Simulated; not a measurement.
# AlO+ (triplet): wave-function methods side by side at distance Al1–O2 = 2.424 Å, cc-pVDZ, part 2 of 2

Gaussian basis; cc-pVDZ, core rule «outside noble gas», up to 6 orbitals frozen.

## (11) CASSCF and MRCISD+Q, 4 electrons in 4 orbitals

Input file in.yaml:

```yaml
crystal:
  periodic: [false, false, false]
  atoms:
    - {symbol: Al, position_ang: [0.000000, 0.000000, 0.000000]}
    - {symbol: O, position_ang: [0.000000, 0.000000, 2.424000]}
basis:
  gaussian: {orbitals: cc-pVDZ}
total_charge: 1
magnetization: {spin_polarized: false, initial_magnetization: 2}
correlation: {method: fic_mrcisd_q, electrons: outside_noble_gas, active_space: {window: {electrons: 4, orbitals: 4}}}
```

Command:

```bash
$ dft run in.yaml --threads 1 --pin off --events-out ev --progress --plain --max-ram 4096MiB --backend cpu
```

Log (excerpt; [...] marks lines left out):

```text
Functional definition: HF
  name "HF"
  cite "Fock, Z. Phys. 61, 126 (1930) doi:10.1007/BF01340294"
  parent pbe
[...]
309 factors; integrals over basis functions are off by at most 9.8e-4 eV
[...]
mean field -8611.21296902 eV, -316.4562397218 hartree, gradient 2.0e-6 eV, S^2 2.000000; 14 other end points of the search recorded, 0 dependent functions left out
reference -8611.21296902 eV, -316.4562397218 hartree; 11, 9 occupied and 21, 23 virtual orbitals, 309 factors
state -8611.65029919 eV, -316.4723113091 hartree
contracted CI cycle   1: correlation 0.00000000 eV, 0.0000000000 hartree, residual 2.03e1 eV
contracted CI cycle   2: correlation -3.78771631 eV, -0.1391960071 hartree, residual 2.17e0 eV
contracted CI cycle   3: correlation -3.89798649 eV, -0.1432483615 hartree, residual 8.52e-1 eV
contracted CI cycle   4: correlation -3.91209030 eV, -0.1437666669 hartree, residual 3.30e-1 eV
contracted CI cycle   5: correlation -3.91403097 eV, -0.1438379850 hartree, residual 9.50e-2 eV
contracted CI cycle   6: correlation -3.91416624 eV, -0.1438429561 hartree, residual 2.98e-2 eV
contracted CI cycle   7: correlation -3.91418249 eV, -0.1438435535 hartree, residual 9.93e-3 eV
contracted CI cycle   8: correlation -3.91418432 eV, -0.1438436206 hartree, residual 3.88e-3 eV
contracted CI cycle   9: correlation -3.91418462 eV, -0.1438436318 hartree, residual 1.44e-3 eV
contracted CI cycle  10: correlation -3.91418466 eV, -0.1438436332 hartree, residual 5.25e-4 eV
state -8611.65029919 eV, -316.4723113091 hartree; corrected -8615.80135460 eV, -316.6248597816 hartree
Total energy: -8615.80135460 eV, -316.6248597816 hartree
```

Run time: 1.4 s. Hardware: 1 thread of AMD EPYC 7R13, shared host.

From the report: 8 determinants; active occupations 1.93, 1.00, 1.00, 0.07.

## (12) CASSCF and NEVPT2, 4 electrons in 4 orbitals

in.yaml: that of step 11 with these lines changed.

```diff
@@ -9,2 +9,2 @@
 magnetization: {spin_polarized: false, initial_magnetization: 2}
-correlation: {method: fic_mrcisd_q, electrons: outside_noble_gas, active_space: {window: {electrons: 4, orbitals: 4}}}
+correlation: {method: sc_nevpt2, electrons: outside_noble_gas, active_space: {window: {electrons: 4, orbitals: 4}}}
```

The command is unchanged.

Log (excerpt; [...] marks lines left out):

```text
Functional definition: HF
  name "HF"
  cite "Fock, Z. Phys. 61, 126 (1930) doi:10.1007/BF01340294"
  parent pbe
[...]
309 factors; integrals over basis functions are off by at most 9.8e-4 eV
[...]
mean field -8611.21296902 eV, -316.4562397218 hartree, gradient 2.0e-6 eV, S^2 2.000000; 14 other end points of the search recorded, 0 dependent functions left out
reference -8611.21296902 eV, -316.4562397218 hartree; 11, 9 occupied and 21, 23 virtual orbitals, 309 factors
state -8611.65029919 eV, -316.4723113091 hartree
state -8611.65029919 eV, -316.4723113091 hartree; corrected -8614.99020180 eV, -316.5950504662 hartree
Total energy: -8614.99020180 eV, -316.5950504662 hartree
```

Run time: 1.1 s. Hardware: 1 thread of AMD EPYC 7R13, shared host.

From the report: 8 determinants; active occupations 1.93, 1.00, 1.00, 0.07.

## (13) Full CI

in.yaml: that of step 12 with these lines changed.

```diff
@@ -9,2 +9,2 @@
 magnetization: {spin_polarized: false, initial_magnetization: 2}
-correlation: {method: sc_nevpt2, electrons: outside_noble_gas, active_space: {window: {electrons: 4, orbitals: 4}}}
+correlation: {method: fci, electrons: outside_noble_gas}
```

Command:

```bash
$ dft run in.yaml --threads 2 --pin off --events-out ev --progress --plain --max-ram 24576MiB --backend cuda --devices 0, --max-vram 18GiB
```

Log (excerpt; [...] marks lines left out):

```text
Functional definition: HF
  name "HF"
  cite "Fock, Z. Phys. 61, 126 (1930) doi:10.1007/BF01340294"
  parent pbe
[...]
539 factors; integrals over basis functions are off by at most 1.6e-7 eV
[...]
mean field -8611.21298635 eV, -316.4562403586 hartree, gradient 2.0e-6 eV, S^2 2.000000; 14 other end points of the search recorded, 0 dependent functions left out
[...]
determinant -8611.21298635 eV, -316.4562403586 hartree, with singles and doubles -8615.74858232 eV, -316.6229204360 hartree
determinant -8610.96258755 eV, -316.4470383722 hartree, with singles and doubles -8615.56477009 eV, -316.6161654612 hartree
determinant -8611.21298635 eV, -316.4562403586 hartree, with singles and doubles -8615.74941389 eV, -316.6229509957 hartree
determinant -8610.96258755 eV, -316.4470383722 hartree, with singles and doubles -8615.56960922 eV, -316.6163432960 hartree
6 core orbitals not correlated: weight in the atoms' cores, before any rotation towards them, 1.000 or more for the frozen orbitals, at most 0.000 for the correlated occupied ones
reference -8611.21298635 eV, -316.4562403586 hartree; 5, 3 occupied and 21, 23 virtual orbitals, 539 factors
state -8615.81053272 eV, -316.6251970712 hartree
Total energy: -8615.81053272 eV, -316.6251970712 hartree
```

Run time: 20 s. Hardware: 1 × H100 (card shared with other runs) with 2 threads of AMD EPYC 7R13, shared host; peak host memory 0.8 GiB.

From the report: 55,868,912 determinants, symmetry A2.

## (14) Natural occupations

Natural occupations of the FCI state about the gap (report; correlated orbitals 1 to 10): 1.980, 1.968, 1.880, 0.995, 0.995, 0.045, 0.045, 0.038, 0.011, 0.008. The count of effectively unpaired electrons, Σ n²(2 − n)², is 2.08; a single determinant of this spin has 2.

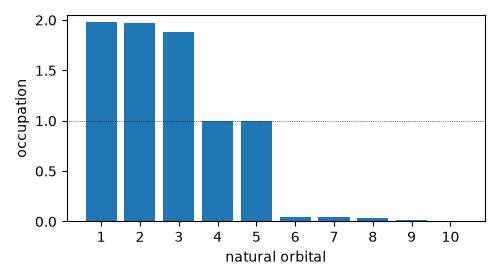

Natural occupations of the FCI state.

## (15) The ladder

The yardstick is full CI for this spin, exact in this basis with these frozen cores. Rows without a time are mean-field rows or come out of runs for another level: lower rungs of the coupled-cluster runs, CASSCF and MRCISD of the multireference runs, or the Hartree-Fock search. The times of RCCSD(T), UCCSD(T) include forces.

Differences are taken before rounding.

```
       method  energy from the lowest ROHF (kcal/mol)  from FCI (kcal/mol)        time
          ROHF                                   0.00              +106.02            
          UHF                                  -3.59              +102.43            
         RMP2                                 -86.14               +19.89            
         UMP2                                 -86.40               +19.62            
         CISD                                 -99.08                +6.94       1.1 s
        RCCSD                                -104.63                +1.39            
        UCCSD                                -104.69                +1.33            
     RCCSD(T)                                -105.74                +0.28       2.4 s
     UCCSD(T)                                -105.78                +0.25       2.5 s
      BCCD(T)                                -105.74                +0.28       2.2 s
       RCCSDT                                -105.97                +0.06            
       UCCSDT                                -106.00                +0.02            
    RCCSDT(Q)                                -106.03                 0.00         6 s
    UCCSDT(Q)                                -106.06                -0.04         6 s
      RCCSDTQ                                -106.04                -0.01  21 s (GPU)
      UCCSDTQ                                -106.07                -0.05  30 s (GPU)
  CASSCF pair                                 -10.09               +95.94            
  NEVPT2 pair                                 -87.11               +18.92       1.1 s
  MRCISD pair                                -100.35                +5.67            
MRCISD+Q pair                                -105.81                +0.21       1.4 s
          FCI                                -106.02                    0  20 s (GPU)
```

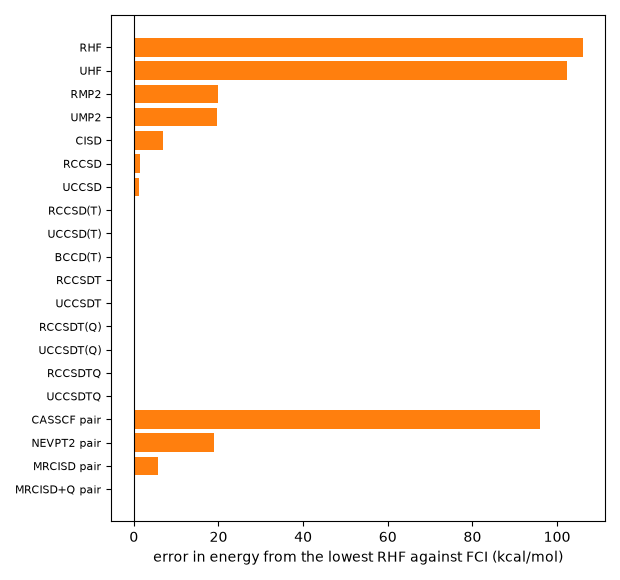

Deviations from FCI, method by method.

Some runs used a GPU and others CPU threads alone; cost is compared among the CPU runs only.

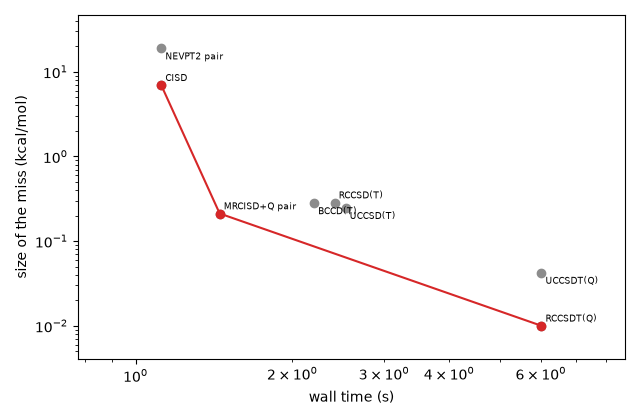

Miss against cost. Red marks the levels that no quicker level drawn beats. Misses under 0.01 kcal/mol are drawn at that value. Times are from a shared host.

## (16) What came out

This closing draws on all 2 parts.

| quantity | value |
| --- | --- |
| FCI from the ROHF energy | -4.5976 eV |
| RMP2 from FCI | +19.89 kcal/mol |
| UMP2 from FCI | +19.62 kcal/mol |
| RCCSD from FCI | +1.39 kcal/mol |
| RCCSD(T) from FCI | +0.28 kcal/mol |
| UCCSD(T) from FCI | +0.25 kcal/mol |
| RCCSDT(Q) from FCI | 0.00 kcal/mol |
| UCCSDT(Q) from FCI | -0.04 kcal/mol |
| NEVPT2 pair from FCI | +18.92 kcal/mol |
| MRCISD+Q pair from FCI | +0.21 kcal/mol |
| levels within 1 kcal/mol (43 meV) | RCCSD(T), UCCSD(T), BCCD(T), RCCSDT, UCCSDT, RCCSDT(Q), UCCSDT(Q), RCCSDTQ, UCCSDTQ, MRCISD+Q pair |
| T1 diagnostic | 0.018 |
| effectively unpaired electrons | 2.08 |

In words: RCCSD(T) misses by +0.28 kcal/mol, 0.3 % of the correlation energy. UCCSDTQ falls below full CI: unrestricted runs freeze a spin-polarised core, another one than full CI's, and coupled cluster isn't variational. One determinant dominates. Of the multireference levels listed MRCISD+Q pair comes nearest in total energy (+0.21 kcal/mol), which doesn't show that its space is the better one. These misses are within one basis, not against nature; the frozen cores of restricted and unrestricted runs differ, which can shift their rows.

Levels on UHF freeze UHF's core orbitals, full CI those of ROHF, so the U rows can settle a little off it for that reason alone.

With open shells the CI space here admits some higher excitations, so it is larger than plain CISD.

RCCSDT(Q) reaches 0.00 kcal/mol from the reference in 6 s; the quickest level in the cost chart, CISD, takes 1.1 s and misses by 6.94 kcal/mol.
